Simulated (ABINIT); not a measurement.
# Counting the atoms in a cell of TlCl

TlCl in the cubic space group Fm3̄m; a = 6.195 Å. This is the relaxed structure, by LDA in ABINIT.

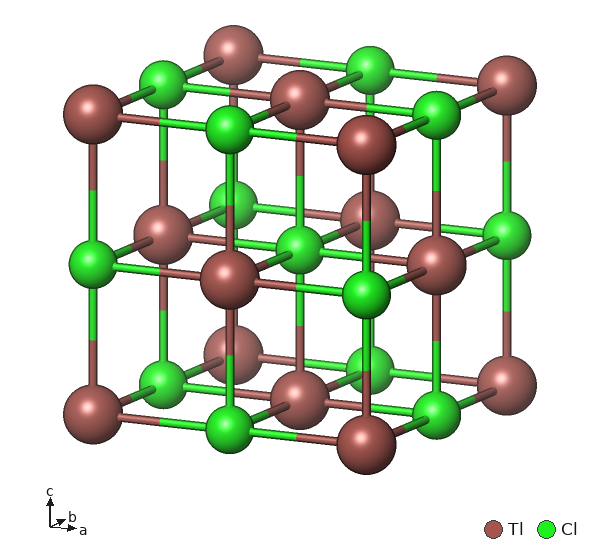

An atom on a face belongs half to this cell, one on an edge a quarter and one at a corner an eighth, since the neighbouring cells share it. That gives:

| element | place | drawn | share of each | atoms |
| --- | --- | --- | --- | --- |
| Tl | at a corner | 8 | 1/8 | 1 |
| Tl | on a face | 6 | 1/2 | 3 |
| Cl | on an edge | 12 | 1/4 | 3 |
| Cl | inside | 1 | 1 | 1 |

So the cell holds 4 Tl and 4 Cl, which is four formula units of TlCl.

Its volume is 237.71 Å³ and the atoms in it weigh 959.32 u, so the density is 959.32 × 1.6605 / 237.71 = 6.70 g/cm³.

This is not the usual form of TlCl, which has the space group Pm3̄m.

Run time: 21 s on 8 MPI ranks of Arm Neoverse V2, shared host (ABINIT, relax cell and atoms, LDA, TlCl, 2 atoms, k-mesh 6×6×6, cutoff 31 Ha).
